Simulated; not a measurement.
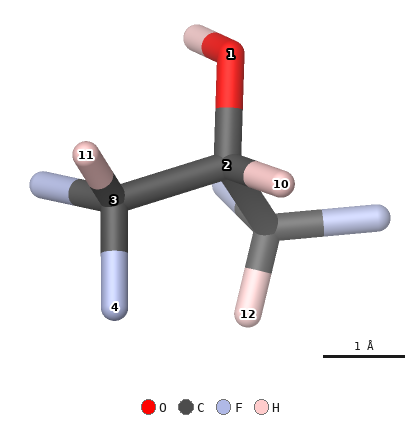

Figure 1. The input geometry (stick view, seen at an oblique angle; atoms are numbered from 1 in the order of the input). Bond lengths as drawn: C–C 1.52 Å, C–F 1.35 to 1.36 Å, C–H 1.09 Å, C–O 1.39 Å and H–O 0.96 Å.

## Molecular dynamics, with input and output: C$_{3}$H$_{4}$F$_{4}$O (part 1 of 2)

System: C$_{3}$H$_{4}$F$_{4}$O, SMILES OC(C(F)F)C(F)F.
Method: RKS r2SCAN-d3bjatm/def2-SVP.

The geometry comes from this level: PBE0-D4/def2-TZVP. Figures and captions count atoms from 1; the log counts them from 0 in places.

### Input
```yaml
crystal:
  periodic: [false, false, false]
  atoms:
    - {symbol: O, position_ang: [0.385336, 0.615353, -1.522227]}
    - {symbol: C, position_ang: [-0.331289, 0.203630, -0.399996]}
    - {symbol: C, position_ang: [-0.253069, -1.307071, -0.238779]}
    - {symbol: F, position_ang: [-1.046963, -1.702620, 0.788788]}
    - {symbol: F, position_ang: [1.013203, -1.694383, 0.048472]}
    - {symbol: C, position_ang: [0.098697, 0.938947, 0.863625]}
    - {symbol: F, position_ang: [-0.351606, 2.213117, 0.823586]}
    - {symbol: F, position_ang: [1.455212, 0.993323, 0.916069]}
    - {symbol: H, position_ang: [1.324040, 0.588960, -1.304732]}
    - {symbol: H, position_ang: [-1.383109, 0.450379, -0.571123]}
    - {symbol: H, position_ang: [-0.569131, -1.822417, -1.150266]}
    - {symbol: H, position_ang: [-0.264320, 0.467582, 1.780681]}
basis:
  gaussian: {orbitals: def2-SVP}
hamiltonian: {xc: {name: r2SCAN}, dispersion: d3bjatm}
md: {timestep: 1 fs, n_steps: 20, ensemble: nvt_nose_hoover, temperature: 1000, initial_velocities: maxwell_boltzmann, seed: 783}
```

Hardware: 4 threads of Arm Neoverse V2, 23 GiB of memory available, shared host.

Command:
```bash
dft run in.yaml --threads 4 --pin off --events-out ev --progress --plain --max-ram 11315MiB
```

### Output
```
Functional definition: r2SCAN
  name "r2SCAN"
  cite "Furness, Kaplan, Ning, Perdew & Sun, J. Phys. Chem. Lett. 11, 8208 (2020) doi:10.1021/acs.jpclett.0c02405"
  cite "Furness, Kaplan, Ning, Perdew & Sun, J. Phys. Chem. Lett. 11, 9248 (2020) doi:10.1021/acs.jpclett.0c03077"
  parent r2scan
  parameter k0 = 0.174
  parameter k1 = 0.065
  parameter a1 = 4.9479
  exchange = r2scan_x(k0 = k0, k1 = k1, a1 = a1)
  correlation = r2scan_c
1441 factors; their error is unknown
mean field evaluation 1: about -16066.5299 eV, gradient 5.0e1 eV
mean field evaluation 2: about -16063.2472 eV, gradient 6.7e1 eV
mean field evaluation 4: about -16070.8105 eV, gradient 2.4e0 eV
mean field evaluation 8: about -16070.8324 eV, gradient 7.5e-2 eV
mean field evaluation 16: about -16070.7344 eV, gradient 4.6e-4 eV
mean field -16070.73436039 eV, -590.5885946092 hartree, gradient 1.4e-5 eV, S^2 0.000000; 0 other end points of the search recorded, 0 dependent functions left out
the calculation of the forces begins
reference -16070.73436761 eV, -590.5885948746 hartree; 33, 33 occupied and 99, 99 virtual orbitals, 1441 factors
md step     0: t =     0.00 fs  T =  1000.0 K  F+E_penalty+E_count = -16070.79654843 eV  E_kin = 1.292600 eV  conserved = -16069.50394844 eV  (29 SCF iters)
these checks for a lower state are left out or cut short: starts, cluster_reference, orbital_swaps, neighbouring_geometries, increment
1441 factors; their error is unknown
mean field -16070.66056234 eV, -590.5858825811 hartree, gradient 2.5e-5 eV, S^2 0.000000; 0 other end points of the search recorded, 0 dependent functions left out
[... from here on the field's lines of each further geometry are left out, up to the last ...]
md step     1: t =     1.00 fs  T =   946.2 K  F+E_penalty+E_count = -16070.72270011 eV  E_kin = 1.223070 eV  conserved = -16069.49963128 eV  (29 SCF iters, 3 dispersion substeps)
md step     2: t =     2.00 fs  T =   832.8 K  F+E_penalty+E_count = -16070.57101045 eV  E_kin = 1.076449 eV  conserved = -16069.49457836 eV  (29 SCF iters, 3 dispersion substeps)
md step     3: t =     3.00 fs  T =   708.5 K  F+E_penalty+E_count = -16070.41189828 eV  E_kin = 0.915860 eV  conserved = -16069.49610184 eV  (30 SCF iters, 3 dispersion substeps)
md step     4: t =     4.00 fs  T =   572.6 K  F+E_penalty+E_count = -16070.23439021 eV  E_kin = 0.740163 eV  conserved = -16069.49437622 eV  (30 SCF iters, 3 dispersion substeps)
md step     5: t =     5.00 fs  T =   443.1 K  F+E_penalty+E_count = -16070.06219485 eV  E_kin = 0.572774 eV  conserved = -16069.48969376 eV  (31 SCF iters, 3 dispersion substeps)
md step     6: t =     6.00 fs  T =   367.2 K  F+E_penalty+E_count = -16069.96216366 eV  E_kin = 0.474690 eV  conserved = -16069.48790278 eV  (31 SCF iters, 3 dispersion substeps)
md step     7: t =     7.00 fs  T =   365.9 K  F+E_penalty+E_count = -16069.96245706 eV  E_kin = 0.472995 eV  conserved = -16069.49009328 eV  (31 SCF iters, 3 dispersion substeps)
md step     8: t =     8.00 fs  T =   416.0 K  F+E_penalty+E_count = -16070.03071355 eV  E_kin = 0.537769 eV  conserved = -16069.49385597 eV  (31 SCF iters, 3 dispersion substeps)
md step     9: t =     9.00 fs  T =   479.1 K  F+E_penalty+E_count = -16070.11246330 eV  E_kin = 0.619234 eV  conserved = -16069.49452865 eV  (31 SCF iters, 3 dispersion substeps)
md step    10: t =    10.00 fs  T =   548.7 K  F+E_penalty+E_count = -16070.19929898 eV  E_kin = 0.709221 eV  conserved = -16069.49189213 eV  (31 SCF iters, 3 dispersion substeps)
md step    11: t =    11.00 fs  T =   639.1 K  F+E_penalty+E_count = -16070.31934837 eV  E_kin = 0.826077 eV  conserved = -16069.49575039 eV  (31 SCF iters, 3 dispersion substeps)
md step    12: t =    12.00 fs  T =   710.9 K  F+E_penalty+E_count = -16070.41682518 eV  E_kin = 0.918849 eV  conserved = -16069.50127479 eV  (31 SCF iters, 3 dispersion substeps)
md step    13: t =    13.00 fs  T =   710.7 K  F+E_penalty+E_count = -16070.41367096 eV  E_kin = 0.918601 eV  conserved = -16069.49928620 eV  (31 SCF iters, 3 dispersion substeps)
md step    14: t =    14.00 fs  T =   653.0 K  F+E_penalty+E_count = -16070.33350313 eV  E_kin = 0.844111 eV  conserved = -16069.49454108 eV  (31 SCF iters, 3 dispersion substeps)
md step    15: t =    15.00 fs  T =   587.7 K  F+E_penalty+E_count = -16070.24621948 eV  E_kin = 0.759689 eV  conserved = -16069.49258551 eV  (31 SCF iters, 3 dispersion substeps)
md step    16: t =    16.00 fs  T =   536.8 K  F+E_penalty+E_count = -16070.18168110 eV  E_kin = 0.693842 eV  conserved = -16069.49477576 eV  (31 SCF iters, 3 dispersion substeps)
md step    17: t =    17.00 fs  T =   477.4 K  F+E_penalty+E_count = -16070.10738033 eV  E_kin = 0.617141 eV  conserved = -16069.49803389 eV  (31 SCF iters, 3 dispersion substeps)
md step    18: t =    18.00 fs  T =   382.6 K  F+E_penalty+E_count = -16069.98126549 eV  E_kin = 0.494566 eV  conserved = -16069.49527894 eV  (31 SCF iters, 3 dispersion substeps)
md step    19: t =    19.00 fs  T =   287.1 K  F+E_penalty+E_count = -16069.85008752 eV  E_kin = 0.371094 eV  conserved = -16069.48823910 eV  (31 SCF iters, 3 dispersion substeps)
the calculation of the forces begins
reference -16069.74857566 eV, -590.5523676888 hartree; 33, 33 occupied and 99, 99 virtual orbitals, 1441 factors
1441 factors; their error is unknown
mean field evaluation 192: about -16069.8470 eV, gradient 4.0e-2 eV
mean field -16069.74856881 eV, -590.5523674368 hartree, gradient 2.8e-5 eV, S^2 0.000000; 1 other end points of the search recorded, 0 dependent functions left out
the calculation of the forces begins
reference -16069.74857566 eV, -590.5523676888 hartree; 33, 33 occupied and 99, 99 virtual orbitals, 1441 factors
md step    20: t =    20.00 fs  T =   255.4 K  F+E_penalty+E_count = -16069.81029062 eV  E_kin = 0.330162 eV  conserved = -16069.48996476 eV  (31 SCF iters, 3 dispersion substeps)
```

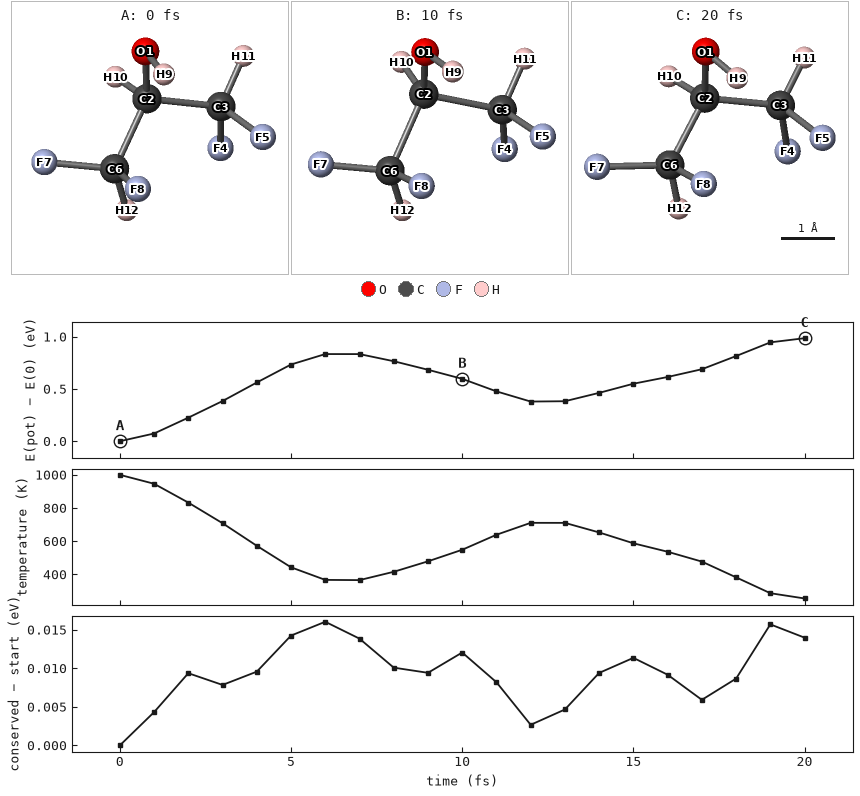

Figure 2. Frames of the molecular dynamics (ball-and-stick, seen at a tilt) above the curves, on which the letters mark them. The trajectory kept here has 21 frames over 20 fs. The temperature starts at 1000 K, ranges from 255 to 1000 K and averages 526 K over the second half. The potential energy ends 0.986 eV above its first value. The conserved quantity stays within 0.016 eV. After an unweighted best fit of the last frame on the first, the root-mean-square displacement is 0.14 Å, and H9 has moved furthest (0.25 Å).

```
Total energy: -16069.81029747 eV, -590.5546359235 hartree
Atom 0 at     0.497156     0.652977    -1.548513 Å, force    -3.498003    -0.682202     1.597218 eV/Å
Atom 1 at    -0.405293     0.219280    -0.397580 Å, force     1.202343     1.373701    -1.933133 eV/Å
Atom 2 at    -0.263987    -1.298433    -0.259286 Å, force     0.304154    -1.334503     3.218616 eV/Å
Atom 3 at    -1.031706    -1.846725     0.849641 Å, force     1.058788     1.561295    -1.716949 eV/Å
Atom 4 at     1.062145    -1.666553     0.058178 Å, force    -1.836633     0.877535    -0.901495 eV/Å
Atom 5 at    -0.016931     1.001473     0.810663 Å, force     3.018882     1.415662     0.940946 eV/Å
Atom 6 at    -0.309501     2.380239     0.893270 Å, force     0.225906    -2.191661    -1.136797 eV/Å
Atom 7 at     1.390279     0.859487     0.837912 Å, force    -0.911252     0.676471     0.286368 eV/Å
Atom 8 at     1.303514     0.297907    -1.220487 Å, force     1.832097    -0.344671     0.342831 eV/Å
Atom 9 at    -1.415449     0.573482    -0.582015 Å, force    -0.650493    -0.483610    -0.798615 eV/Å
Atom 10 at    -0.618744    -1.870517    -1.103223 Å, force     0.105445    -0.094821    -0.860245 eV/Å
Atom 11 at    -0.326721     0.616154     1.753953 Å, force    -0.851234    -0.773195     0.961256 eV/Å
Dipole moment:    -0.328169    -0.233206    -0.118284 e Å
```

### Trajectory as extended XYZ (Å, eV, eV/Å), 21 frames, from step=0 to step=20
```
12
Properties=species:S:1:pos:R:3:forces:R:3 step=0 time_fs=0.0 energy=-16070.79655 temperature=1000.0
O     0.3853    0.6154   -1.5222   -0.1784   0.1219  -0.2278
C    -0.3313    0.2036   -0.4000    0.2375  -0.1003   0.0294
C    -0.2531   -1.3071   -0.2388   -0.0025   0.0657   0.1132
F    -1.0470   -1.7026    0.7888   -0.1350  -0.0045   0.1958
F     1.0132   -1.6944    0.0485    0.2467   0.0892   0.0468
C     0.0987    0.9389    0.8636   -0.0170   0.1105  -0.1165
F    -0.3516    2.2131    0.8236   -0.0827   0.1673  -0.0535
F     1.4552    0.9933    0.9161    0.2406  -0.0976  -0.1117
H     1.3240    0.5890   -1.3047    0.2598  -0.0614   0.1802
H    -1.3831    0.4504   -0.5711   -0.3155   0.0652  -0.0112
H    -0.5691   -1.8224   -1.1503   -0.1090  -0.1452  -0.3370
H    -0.2643    0.4676    1.7807   -0.1444  -0.2108   0.2920
12
Properties=species:S:1:pos:R:3:forces:R:3 step=1 time_fs=1.0 energy=-16070.72270 temperature=946.2
O     0.3885    0.6161   -1.5171   -1.4247   0.3418  -1.0568
C    -0.3325    0.2156   -0.4181   -0.0221  -0.7216   1.0494
C    -0.2531   -1.3160   -0.2222    0.0324   0.7023  -0.9405
F    -1.0449   -1.7104    0.7884   -0.2969  -0.0886   0.4682
F     1.0123   -1.6929    0.0461    0.5396  -0.0290   0.2921
C     0.1013    0.9525    0.8734   -0.8064  -0.6239  -0.4263
F    -0.3505    2.2190    0.8264   -0.0228   0.4347   0.0608
F     1.4514    0.9849    0.9106    0.3798  -0.0012   0.0292
H     1.3049    0.5753   -1.3306    1.7768  -0.1584   0.5638
H    -1.3918    0.4198   -0.6264   -0.1495   0.2215   0.1887
H    -0.5511   -1.8151   -1.1572   -0.1799  -0.1617  -0.0904
H    -0.2895    0.4633    1.7917    0.1737   0.0840  -0.1382
12
Properties=species:S:1:pos:R:3:forces:R:3 step=2 time_fs=2.0 energy=-16070.57101 temperature=832.8
O     0.3908    0.6171   -1.5126   -1.6108   0.5667  -1.6606
C    -0.3337    0.2270   -0.4354   -0.4548  -1.2744   1.9751
C    -0.2530   -1.3245   -0.2064    0.0636   1.2280  -2.0210
F    -1.0431   -1.7183    0.7883   -0.4699  -0.1860   0.7565
F     1.0117   -1.6915    0.0438    0.8227  -0.1402   0.5242
C     0.1032    0.9655    0.8829   -1.4998  -1.2654  -0.7329
F    -0.3495    2.2250    0.8292    0.0376   0.6892   0.1711
F     1.4477    0.9765    0.9051    0.5090   0.0916   0.1612
H     1.3028    0.5602   -1.3510    2.2623  -0.2457   0.6930
H    -1.4019    0.3914   -0.6798    0.1165   0.3475   0.4032
H    -0.5347   -1.8093   -1.1649   -0.2352  -0.1489   0.2029
H    -0.3129    0.4598    1.8015    0.4587   0.3375  -0.4725
12
Properties=species:S:1:pos:R:3:forces:R:3 step=3 time_fs=3.0 energy=-16070.41190 temperature=708.5
O     0.3921    0.6184   -1.5091   -0.2694   0.6902  -2.0052
C    -0.3353    0.2373   -0.4511   -0.9136  -1.7567   2.7756
C    -0.2530   -1.3319   -0.1923    0.0986   1.6562  -2.9800
F    -1.0414   -1.7262    0.7885   -0.6332  -0.2808   1.0333
F     1.0114   -1.6902    0.0418    1.0743  -0.2330   0.7281
C     0.1039    0.9775    0.8917   -2.0133  -1.7475  -1.1010
F    -0.3484    2.2315    0.8322    0.0944   0.9120   0.2684
F     1.4443    0.9682    0.8997    0.6072   0.1765   0.2783
H     1.3223    0.5427   -1.3648    1.2171  -0.2275   0.5716
H    -1.4109    0.3663   -0.7294    0.3739   0.4589   0.6076
H    -0.5206   -1.8050   -1.1708   -0.2903  -0.1414   0.4522
H    -0.3320    0.4596    1.8067    0.6544   0.4931  -0.6289
12
Properties=species:S:1:pos:R:3:forces:R:3 step=4 time_fs=4.0 energy=-16070.23439 temperature=572.6
O     0.3933    0.6202   -1.5068    1.5816   0.6912  -2.2245
C    -0.3377    0.2463   -0.4646   -1.2576  -2.1468   3.4113
C    -0.2528   -1.3380   -0.1805    0.1343   1.9899  -3.6971
F    -1.0401   -1.7343    0.7893   -0.7606  -0.3520   1.2636
F     1.0118   -1.6889    0.0401    1.2720  -0.2974   0.8908
C     0.1030    0.9881    0.8997   -2.2962  -2.0381  -1.5488
F    -0.3473    2.2383    0.8352    0.1449   1.0855   0.3450
F     1.4413    0.9599    0.8945    0.6521   0.2506   0.3757
H     1.3535    0.5230   -1.3732   -0.3842  -0.1078   0.4054
H    -1.4163    0.3455   -0.7731    0.5331   0.5581   0.7738
H    -0.5093   -1.8020   -1.1723   -0.3501  -0.1587   0.5913
H    -0.3449    0.4640    1.8059    0.7306   0.5254  -0.5866
12
Properties=species:S:1:pos:R:3:forces:R:3 step=5 time_fs=5.0 energy=-16070.06220 temperature=443.1
O     0.3954    0.6223   -1.5058    2.9056   0.6203  -2.3529
C    -0.3410    0.2535   -0.4753   -1.3917  -2.4151   3.8379
C    -0.2526   -1.3425   -0.1717    0.1607   2.2240  -4.0962
F    -1.0392   -1.7425    0.7907   -0.8263  -0.3788   1.4130
F     1.0127   -1.6878    0.0390    1.3966  -0.3265   1.0027
C     0.1002    0.9971    0.9065   -2.3278  -2.1253  -2.0772
F    -0.3461    2.2458    0.8385    0.1888   1.1939   0.3962
F     1.4385    0.9517    0.8894    0.6284   0.3132   0.4496
H     1.3810    0.5023   -1.3777   -1.5451   0.0336   0.3079
H    -1.4166    0.3301   -0.8095    0.5476   0.6387   0.8820
H    -0.5014   -1.8005   -1.1681   -0.4119  -0.2054   0.5889
H    -0.3507    0.4735    1.7995    0.6751   0.4274  -0.3520
```

The run behind this (12 atoms in its input) took 53 s (wall time) on 4 threads of Arm Neoverse V2. The machine was shared, and the program was a development build.
